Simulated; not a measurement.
# Electron–phonon scattering in CoPtO2 (R-3m), part 2 of 2

Question: is the lattice of CoPtO2 (R-3m) stable, and if so, what are its coupling constant and resistivity?

DFT PBE, scalar-relativistic, plane waves, PAW; PAW set soft_1.

So far, coupling constant λ: step 4 (coupling and resistivity: q 3×3×3, k 9×9×9, scattering …) 0.0638. Also log mean phonon energy ħω_log (meV): step 4 16.0. The relaxed cell has a = 2.853, c = 17.919 Å (conventional setting).

### 5. Electron–phonon run: q 3×3×3, k 12×12×12, scattering 18×18×18

The next rung changes the k mesh of the density and its response.

input.yaml reads:

```yaml
crystal:
  lattice:
    - [1.4266996103, 0.823705404, 5.973014243]
    - [-1.4266996103, 0.823705404, 5.973014243]
    - [0.0, -1.6474108081, 5.973014243]
  atoms:
    - { symbol: Co, position: [0.5, 0.5, 0.5] }
    - { symbol: Pt, position: [0.0, 0.0, 0.0] }
    - { symbol: O, position: [0.8876484033, 0.8876484033, 0.8876484033] }
    - { symbol: O, position: [0.1123515967, 0.1123515967, 0.1123515967] }
kpoints:
  mp_grid: { grid: [12, 12, 12] }
hamiltonian:
  xc: pbe
  pseudopotentials: { kind: paw, paw: { folder: soft_1 } }
scf:
  occupations: { method: methfessel_paxton, width: 0.2 }
output:
  eigenvalues: true
phonons:
  method: dfpt
  qmesh: [3, 3, 3]
  temperatures: { t_max: 1000, t_step: 50 }
  qpath:
    path:
      - [[0.0, 0.0, 0.0], [0.5, 0.5, 0.5]]
      - [[0.5, 0.0, 0.0], [0.0, 0.0, 0.0]]
    npoints: 6
  electrical_resistivity:
    mesh: [18, 18, 18]
    temperatures: [20.0, 50.0, 80.0, 100.0, 150.0, 200.0, 273.0, 300.0, 400.0, 500.0, 600.0, 800.0]
  superconductivity: { mesh: [18, 18, 18] }
```

The mesh is denser.

Run with:

```console
$ dft run input.yaml --threads 16 --pin off --max-ram 92160MiB --backend cuda --events-out ev --progress --plain --runs-dir out --max-vram 78GiB
```

Wall time 87 s (1 × NVIDIA GB200 with 16 threads of Arm Neoverse V2, shared host); peak memory 4.3 GiB; 15 min of CPU time.

Numbers from this step:

```
zero-point energy                                 : 0.2938 eV/cell
highest frequency, solved or plainly interpolated : 674.3 cm⁻¹
Debye temperature (second moment)                 : 827 K
resistivity at 300 K                              : 52.12 μΩ cm, mean of the axes
coupling constant λ                               : 0.06365
density of states at the Fermi level              : 0.1947 states/eV a spin and cell
log mean phonon energy ħω_log                     : 15.75 meV
transport coupling constant λ_tr                  : 0.08144, 0.08144, 0.0299 (xx, yy, zz)
Drude plasma energy                               : 5.024, 5.024, 0.4277 eV (xx, yy, zz)
resistivity times mean free path                  : 17.37, 17.37, 827.9 × 10⁻¹⁶ Ω m² (xx, yy, zz)
second-moment phonon energy ħω₂                   : 19.9 meV
```

Solved on the 3×3×3 mesh alone; all other wavevectors are interpolated. Phonon branches along the path, in cm⁻¹:

```csv
point,branch 1,branch 2,branch 3,branch 4,branch 9,branch 10,branch 11,branch 12
Γ,0,0,0,156,640,640,665,672
T,84,84,87,87,605,605,660,673
jump to L,102,154,157,269,551,572,616,668
Γ,0,0,0,156,640,640,665,672
```

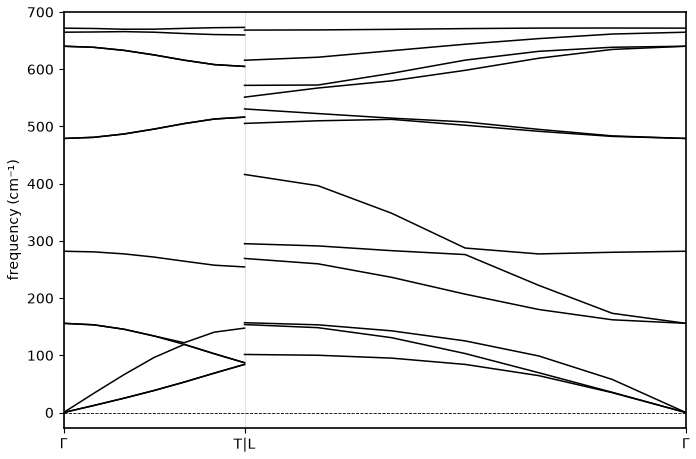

Phonon branches along the path.

The Eliashberg function α²F has structure finer than the step of the table below, so its rows give means over 5 meV, whole bins alone (the curve runs from 0.33 to 84.2 meV). Peaks (meV: height): α²F 14.9: 0.0857, 17.5: 0.0961; α²F tr 14.9: 0.108, 17.5: 0.0595.

The Eliashberg function α²F by phonon energy; means over each step:

```csv
phonon energy (meV),α²F,α²F tr
5,3.1e-4,2.8e-4
10,0.00942,0.0116
15,0.0574,0.0595
20,0.0248,0.0177
25,2.0e-4,2.6e-4
30,5.5e-4,5.7e-4
35,0.00229,0.00282
40,7.4e-4,0.00102
45,3.8e-4,4.7e-4
50,3.9e-4,5.7e-4
55,0,0
60,3.9e-4,5.4e-4
65,9.9e-4,0.00130
70,0.00119,0.00180
75,0.00256,0.00359
80,0.00379,0.00452
```

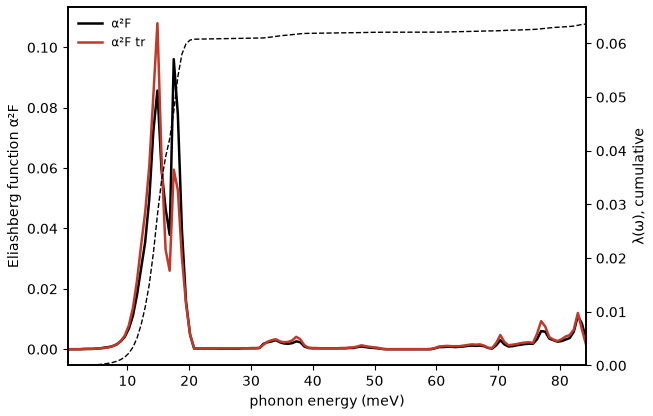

Eliashberg function α²F, plotted against phonon energy. The dashed line is the running λ.

Phonon-limited, linearised Boltzmann equation on a 18x18x18 mesh. The resistivity by temperature; values in μΩ cm:

```csv
temperature (K),along x,along z
20,0.00160,0.241
50,0.179,8.63
80,0.603,25.3
100,0.901,37.4
150,1.63,67.3
200,2.34,96.1
273,3.37,135
300,3.75,149
400,5.17,195
500,6.67,235
600,8.16,270
800,11.3,332
```

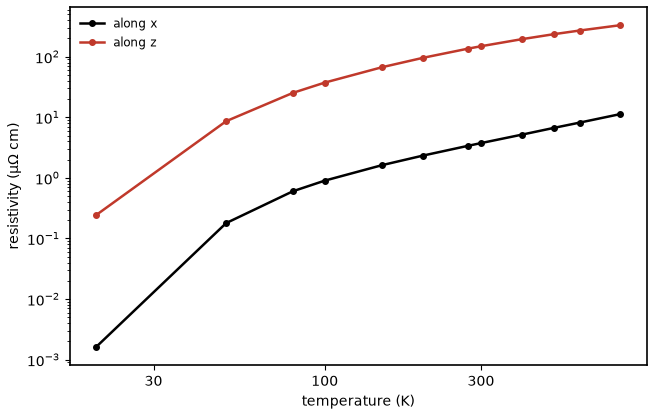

Resistivity against temperature.

Resistivity, by row:

```csv
T (K),ρ_xx (μΩ cm),ρ_yy,ρ_zz,"ρ by Ziman's lowest order, mean","ρ by relaxation times, mean",within 2 % of the coarser mesh
20,0.001602,0.001602,0.2415,0.1643,0.08721,no
50,0.1794,0.1794,8.626,4.28,3.04,no
80,0.6027,0.6027,25.34,11.17,8.938,no
100,0.9006,0.9006,37.37,16.03,13.17,no
150,1.628,1.628,67.3,28.05,23.63,no
200,2.34,2.34,96.12,39.46,33.65,no
273,3.37,3.37,135.3,55.36,47.28,no
300,3.75,3.75,148.9,61.3,52,no
400,5.171,5.171,194.8,85.26,68.07,no
500,6.673,6.673,235.1,112.4,82.29,no
600,8.164,8.164,270.3,141.1,94.77,no
800,11.31,11.31,331.5,193.3,116.7,no
```

Some points of the scattering mesh along the symmetry lines, up to three branches each (those of largest λ), at most 39 rows; the frequencies are those of the scattering step, which can differ from the solved and plainly interpolated ones; single rows converge slowly. Mode couplings:

```csv
q1,q2,q3,branch,ħω (meV),λ_q,half width (meV)
0.1667,0.1667,0.1667,3,8.2,0.0129,5.28e-4
0.1667,0.1667,0.1667,6,34.53,0.00298,0.00217
0.1667,0.1667,0.1667,12,84.48,0.0033,0.0144
0.5,0.5,0.5,3,10.9,0.00108,7.82e-5
0.5,0.5,0.5,6,31.73,0.019,0.0117
0.5,0.5,0.5,11,82.72,0.00289,0.0121
0.5,0,0,1,13.76,0.00758,8.77e-4
0.5,0,0,2,19.71,0.00249,5.92e-4
0.5,0,0,3,20.09,0.00538,0.00133
0.1667,0,0,1,7.6,0.0121,4.28e-4
0.1667,0,0,3,12.31,0.00925,8.57e-4
0.1667,0,0,12,84.06,0.00174,0.00753
```

The Eliashberg function α²F has structure finer than the step of the table below, so its rows give means over 5 meV, whole bins alone (the curve runs from 0.33 to 84.2 meV). Peaks (meV: height): α²F 14.9: 0.0857, 17.5: 0.0961; Co 17.5: 0.0015, 34.0: 0.0022, 37.3: 0.0022, 47.9: 8.0e-4; Pt 14.9: 0.0838, 17.5: 0.0931; O 17.5: 0.0015, 70.4: 0.0027, 77.0: 0.0057, 82.9: 0.0108.

The Eliashberg function α²F by phonon energy; means over each step:

```csv
phonon energy (meV),α²F,Co,Pt,O
5,3.1e-4,4.4e-5,2.4e-4,1.8e-5
10,0.00942,3.3e-4,0.00879,3.1e-4
15,0.0574,7.2e-4,0.0558,9.1e-4
20,0.0248,3.3e-4,0.0240,4.0e-4
25,2.0e-4,1.3e-4,0,3.5e-5
30,5.5e-4,4.3e-4,4.6e-6,1.4e-4
35,0.00229,0.00180,1.8e-4,3.1e-4
40,7.4e-4,6.1e-4,1.6e-5,7.7e-5
45,3.8e-4,3.1e-4,0,3.8e-5
50,3.9e-4,3.3e-4,0,2.8e-5
55,0,0,0,0
60,3.9e-4,4.8e-5,0,3.6e-4
65,9.9e-4,1.0e-4,0,9.1e-4
70,0.00119,1.1e-4,0,0.00108
75,0.00256,2.7e-4,1.2e-5,0.00229
80,0.00379,2.4e-4,1.3e-5,0.00355
```

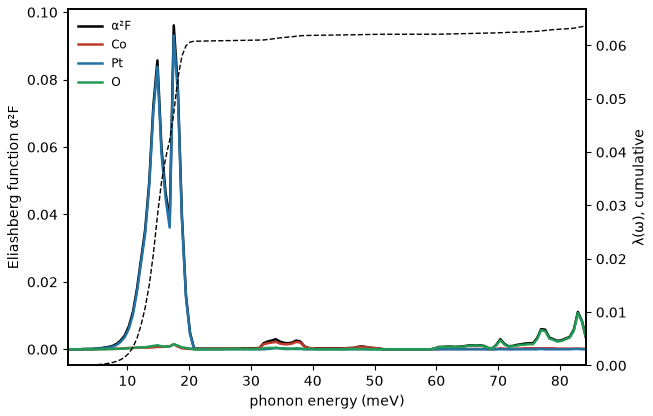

Eliashberg function α²F, plotted against phonon energy. The dashed line is the running λ.

λ by element:

```csv
share in the modes' patterns,λ
Co,0.002162
Pt,0.05868
O,0.002803
```

λ by pair of elements:

```csv
motions of the sites of,λ
Co-Co,0.001517
Co-Pt,5.46e-4
Co-O,-6.11e-4
Pt-Pt,0.0581
Pt-O,0.001257
O-O,0.00284
```

Largest shares of lambda; single rows converge slowly. Strongest modes:

```csv
q1,q2,q3,star,branch,ħω (meV),λ_q,half width (meV)
0.05556,0.4444,-0.1667,12,1,15.05,0.1705,0.02363
0,0.2222,-0.3889,12,1,15.07,0.1699,0.02358
0.05556,0.2778,-0.1667,12,1,12.72,0.1698,0.01679
0.05556,0.2778,-0.3333,12,1,15.09,0.1689,0.02353
0.05556,0.4444,-0.3333,12,1,15.41,0.168,0.0244
0.1111,0.3333,-0.2778,12,1,15.14,0.1678,0.02352
0.1111,0.3333,-0.1111,12,1,12.84,0.1672,0.01686
0.1111,-0.5,-0.2778,12,1,15.35,0.167,0.02407
```

300 K. Cumulative share of the conductivity against mean free path:

```csv
mean free path (nm),along x,along z
8.91,0.00373,0.00304
10,0.00420,0.00413
11.2,0.00496,0.00571
12.6,0.00505,0.00754
14.1,0.00531,0.0101
15.8,0.00786,0.0138
17.8,0.0113,0.0194
19.9,0.0119,0.0282
22.4,0.0280,0.0408
25.1,0.0325,0.0602
28.2,0.0445,0.0877
31.6,0.0668,0.138
35.5,0.101,0.217
39.8,0.156,0.341
44.7,0.220,0.488
50.1,0.489,0.664
56.2,0.874,0.802
63.1,0.905,0.888
70.8,0.948,0.940
79.4,0.991,0.971
89.1,0.992,0.984
100,0.998,0.999
```

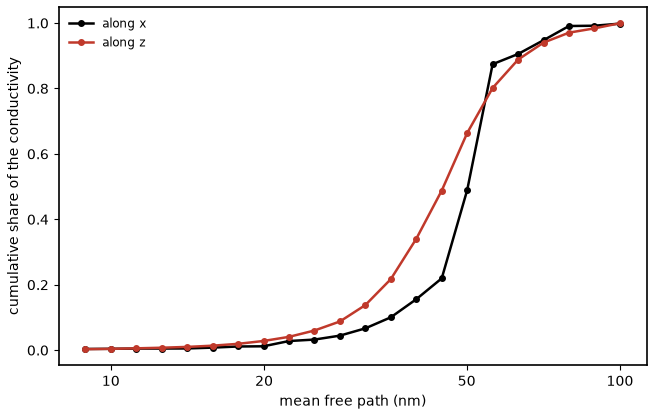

Cumulative share of the conductivity against mean free path.

Resistivity by mesh:

```csv
mesh,T (K),mean rho (μΩ cm)
18x18x18,20,0.08157
18x18x18,300,52.12
18x18x18,800,118
9x9x9,20,0.021
9x9x9,300,16.46
9x9x9,800,53.13
```

Rigid bands, phonons held. The density of states per spin and coupling constant by shift of the Fermi level:

```csv
shift of the Fermi level (eV),N (states/eV a spin),λ
-0.25,0.325,0.121
-0.20,0.327,0.118
-0.15,0.318,0.112
-0.10,0.278,0.0966
-0.05,0.222,0.0772
0.00,0.195,0.0636
0.05,0.215,0.0541
0.10,0.268,0.0512
0.15,0.503,0.0625
0.20,0.668,0.0861
0.25,0.810,0.116
```

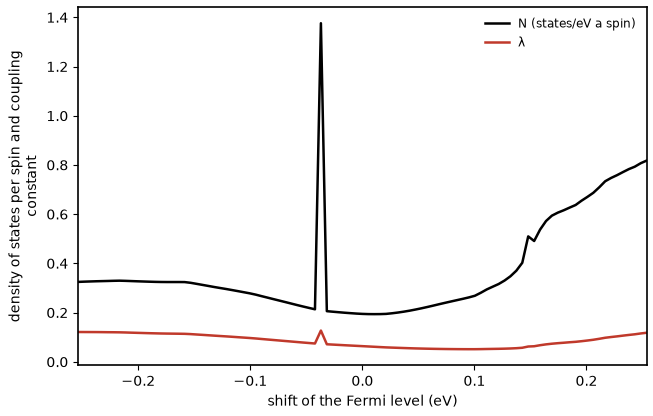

Density of states per spin and coupling constant, plotted against shift of the Fermi level.

The modes has structure finer than the step of the table below, so its rows give means over 25 cm⁻¹, whole bins alone (the curve runs from -10 to 704 cm⁻¹). Peaks (cm⁻¹: height): Co 300.1: 0.0286, 385.5: 0.0122, 601.2: 0.00549; O 497.8: 0.0291, 569.7: 0.0341, 619.2: 0.0402, 668.6: 0.0530; Pt 102.3: 0.0422, 142.8: 0.0419.

Phonopy on the run's constants, 21x21x21 mesh, Gaussian sigma 5.1 cm⁻¹. Modes against wavenumber; means over each step; values in 1/cm⁻¹/cell:

```csv
wavenumber (cm⁻¹),Co,O,Pt
25,1.4e-4,8.1e-5,5.2e-4
50,4.8e-4,2.8e-4,0.00212
75,8.9e-4,5.8e-4,0.00784
100,0.00105,9.2e-4,0.0323
125,0.00167,0.00111,0.0274
150,0.00250,0.00176,0.0380
175,0.00316,0.00126,0.00575
200,0.00383,0.00130,3.8e-4
225,0.00472,0.00151,2.3e-4
250,0.00745,0.00205,2.3e-4
275,0.0201,0.00390,0.00210
300,0.0247,0.00332,0.00109
325,0.00639,0.00115,1.6e-4
350,0.00455,8.9e-4,7.7e-5
375,0.00811,0.00108,7.7e-5
400,0.00870,8.3e-4,5.8e-5
425,0.00121,6.9e-5,8.0e-6
450,3.0e-6,1.2e-4,0
475,7.1e-4,0.00908,1.5e-5
500,0.00199,0.0260,6.8e-5
525,0.00148,0.0251,9.1e-5
550,0.00146,0.0206,1.1e-4
575,0.00392,0.0279,2.0e-4
600,0.00516,0.0273,2.1e-4
625,0.00345,0.0317,3.9e-4
650,0.00154,0.0241,3.2e-4
675,6.6e-4,0.0260,3.1e-4
```

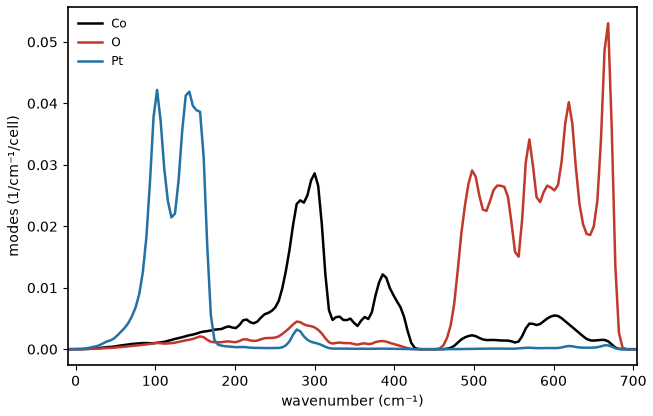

Modes against wavenumber.

Harmonic. Thermo, by row:

```csv
T (K),F_vib (meV/atom),S (J/mol-atom/K),C_V (J/mol-atom/K)
0,73.44,0,0
50,73.28,1.143,2.777
100,71.87,4.413,6.942
150,68.68,7.912,10.51
200,63.68,11.38,13.68
250,56.91,14.72,16.2
300,48.46,17.85,18.1
350,38.45,20.75,19.51
400,26.99,23.43,20.55
450,14.2,25.89,21.34
500,0.18,28.18,21.94
550,-14.97,30.29,22.41
600,-31.18,32.26,22.78
650,-48.38,34.09,23.07
700,-66.5,35.81,23.32
750,-85.48,37.43,23.51
800,-105.3,38.95,23.68
850,-125.8,40.39,23.82
900,-147.1,41.75,23.93
950,-169.1,43.05,24.03
1000,-191.7,44.28,24.12
```

By its own test the run is not converged in the mesh. λ = 0.0636 and 52.1 μΩ cm at 300 K, against 0.0638 and 83.5 in the run with q 3×3×3, k 9×9×9, scattering 18×18×18 (-0.3 % and -37.6 %). The run's own test puts 73 % between its two finest meshes on the component of the resistivity at 300 K that moves most, more than that change; on the next coarser mesh the mean ρ changes by -14.0 % between the two runs, against -37.6 % on the finest. By the run's own test λ moves by 23 % between its two finest scattering meshes.

### 6. Electron–phonon run: q 6×6×6, k 18×18×18, scattering 24×24×24

The next rung changes the q mesh, which sets the reach of the force constants and couplings; the k mesh of the density and its response; the scattering mesh, which samples the Fermi surface.

input.yaml, the sections that differ from step 5:

```yaml
kpoints:
  mp_grid: { grid: [18, 18, 18] }
phonons:
  method: dfpt
  qmesh: [6, 6, 6]
  temperatures: { t_max: 1000, t_step: 50 }
  qpath:
    path:
      - [[0.0, 0.0, 0.0], [0.5, 0.5, 0.5]]
      - [[0.5, 0.0, 0.0], [0.0, 0.0, 0.0]]
    npoints: 6
  electrical_resistivity:
    mesh: [24, 24, 24]
    temperatures: [20.0, 50.0, 80.0, 100.0, 150.0, 200.0, 273.0, 300.0, 400.0, 500.0, 600.0, 800.0]
  superconductivity: { mesh: [24, 24, 24] }
# crystal, hamiltonian, scf, output: as in step 5
```

It took 15 min on 1 × NVIDIA GB200 with 16 threads; peak memory 22 GiB.

The run was cut off at its time limit.

The program's message: “electrical resistivity: cancelled by the caller ahead of an NSCF pass”

The run did not finish in the time allowed, so it gives no couplings or resistivity.

### 7. What came out

```
run                                             : PBE, q 3×3×3, k 12×12×12, scattering 18×18×18
coupling constant λ                             : 0.0636
log mean phonon energy ħω_log                   : 15.8 meV
states at the Fermi level                       : 0.195 states/eV/spin/cell
resistivity at 300 K                            : 3.75, 3.75, 149 μΩ cm (xx, yy, zz)
Drude plasma energy                             : 5.02, 5.02, 0.428 eV (xx, yy, zz)
resistivity times mean free path                : 17.4, 17.4, 828 × 10⁻¹⁶ Ω m² (xx, yy, zz)
change between its two finest scattering meshes : λ 23 %, resistivity at 300 K 73 %
time of that run                                : 87 s
```

On the last rung that gave a resistivity at the base settings (q 3×3×3, k 12×12×12, scattering 18×18×18), CoPtO2 (R-3m) has λ = 0.064 and a phonon-limited resistivity of 52.1 μΩ cm at 300 K. Twice the integral of α²F/ω over this curve gives λ = 0.064, half of it from below 15.5 meV. The coupling is weak (λ = 0.064), so phonons raise the electrons' mass at the Fermi surface by about 6.4 %, if this value holds on finer meshes. By the run's own test λ moves by 23 % between the two scattering meshes. Values of ρ(T) under 50 K rest on the softest modes, mostly interpolated ones, and are the least sure of the table. The high-temperature form ρ = 2π k_B T λ_tr/(ħ ε₀ ω_p²) gives 3.90 μΩ cm along x at 300 K, against 3.75 from the Boltzmann equation. Conduction is anisotropic: the resistivity differs by a factor of 40 between the axes. By their share in the modes' patterns, Pt atoms take 92 % of λ. The three lowest branches give 95 % of λ. By the run's own test, which takes the component that moves most, the resistivity at 300 K moves by 73 % between its two finest scattering meshes, so it is not converged. In the run quoted no mode is imaginary at the wavevectors of the 3×3×3 mesh; wavevectors off that mesh are interpolated. Only scattering by harmonic phonons counts; impurities, grain boundaries and thermal expansion are left out. Spin–orbit coupling, left out here, matters for Pt. The phonon runs are not spin-polarised.

Comparison with the measured values:

```
                                                                                                                       quantity  measured  q 3×3×3, fine 18×18×18, k 9×9×9  q 3×3×3, fine 18×18×18, k 12×12×12
in-plane resistivity at 300 K (computed: phonon part alone; the measured value holds the sample's residual resistivity) (μΩ cm)       2.1                   3.44 (+63.7 %)                      3.75 (+78.6 %)
```

Measured values from arxiv:1510.02439 (2015).

**Verdict.** For the in-plane resistivity at 300 K, of the levels listed nearest comes q 3×3×3, fine 18×18×18, k 9×9×9 (+63.7 %) and farthest q 3×3×3, fine 18×18×18, k 12×12×12 (+78.6 %). The magnetic state of these runs (no moments) need not be that of the sample, so the match is not graded. Limits of convergence are named above.

[Logs are printed without paths, hosts, clocks, repeated set-up lines and the standing remarks that a program may print on its own settings, such as how far it seeks lower states.]

[Hosts, paths, dates, database ids (printed as entryN), source tags and the programs' standing remarks are cut or masked in the printed files.]
